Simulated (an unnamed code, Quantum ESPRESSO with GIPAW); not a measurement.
# Assigning the 19F lines of Li2GeF6

The values are calculated: DFT, PBEsol, plane-wave PAW (pslibrary 1.0.0 recipes), scalar-relativistic, GIPAW shieldings (Quantum ESPRESSO with GIPAW, a patched development version). Shieldings are without the macroscopic shape term, which is common to all sites.

```
Ge F Li
1.0
     4.53792    0.00000    0.00000
     0.00000    4.53792    0.00000
     0.00000    0.00000    8.72329
Ge F Li
2 12 4
Direct
  0.50000 0.50000 0.50000
  0.00000 0.00000 0.00000
  0.30794 0.30794 0.65260
  0.19206 0.80794 0.15260
  0.80794 0.19206 0.15260
  0.80794 0.19206 0.84740
  0.69206 0.69206 0.34740
  0.30794 0.30794 0.34740
  0.19206 0.80794 0.84740
  0.78333 0.21667 0.50000
  0.71667 0.71667 0.00000
  0.28333 0.28333 0.00000
  0.69206 0.69206 0.65260
  0.21667 0.78333 0.50000
  0.00000 0.00000 0.66206
  0.50000 0.50000 0.16206
  0.50000 0.50000 0.83794
  0.00000 0.00000 0.33794
```

The cell is a computed entry of the Materials Project; it need not be the form that is stable at ambient conditions. The coordinates shown are those after relaxation (atoms relaxed).

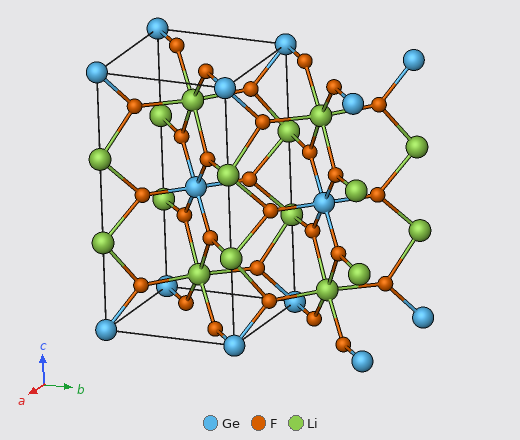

The structure (germanium blue, fluorine orange, lithium green). 1×2×1 cells are drawn. Some periodic images of atoms are drawn too.

The F sites:

```csv
site,atom no.,atoms in cell,site symmetry,surroundings,bonds (Å)
F(1),3,8,m,bound to GeLi2,1.81 to 2.03
F(2),10,4,m2m,bound to GeLi2,1.82 to 1.98
```

The lines to be assigned:

```csv
line,σ_iso (ppm),relative area,span (ppm),skew
A,254.5,1,161.0,0.94
B,251.5,2,161.1,0.96
```

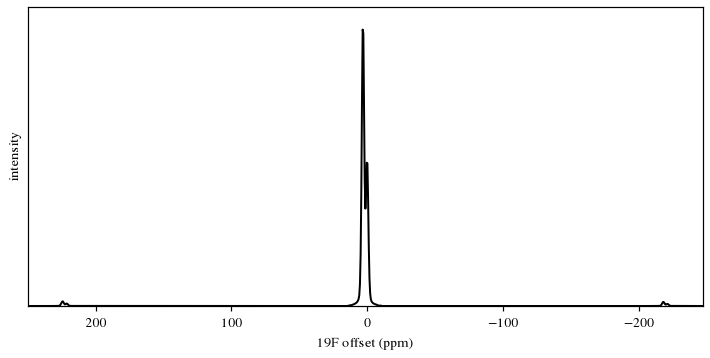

Simulated spectrum: 19F MAS at 62.5 kHz, 7.05 T (282.5 MHz), lines broadened by 2 ppm; the axis counts ppm from the isotropic position of the most shielded site, as −Δσ; rigid lattice, with dipolar and J couplings left out. Lines over 1.5 % of the strongest (ppm: area): 224.3: 0.02, 3.1: 1.00, 0.0: 0.50.

Q: Assign the lines to the sites.

The calculated assignment is A is F(2) (bound to GeLi2); B is F(1) (bound to GeLi2). The areas settle A and B, whose multiplicities are unique.

Wall times in the study that this comes from, which may hold more runs than are used here (PBEsol, Li2GeF6, 18 atoms, k-mesh 4×4×2, cutoff 55 Ry), all on 4 MPI ranks of Arm Neoverse V1, shared host:

| program | run | wall time |
| --- | --- | --- |
| Quantum ESPRESSO's pw.x | SCF | 31 s |
| Quantum ESPRESSO's gipaw.x | NMR shieldings | 6.4 min |

Each time is that of one step. Some steps read the files of earlier runs, which need not all be listed here.

[Banner, clock, file and message-heading lines were taken out of the pw.x and gipaw.x logs.]

[Logs are printed without paths, hosts, clocks, repeated set-up lines and the standing remarks that a program may print on its own settings, such as how far it seeks lower states.]

[Hosts, paths, dates, database ids (printed as entryN), source tags and the programs' standing remarks are cut or masked in the printed files.]

[This study's Quantum ESPRESSO runs used a patched development version (8.0dev).]
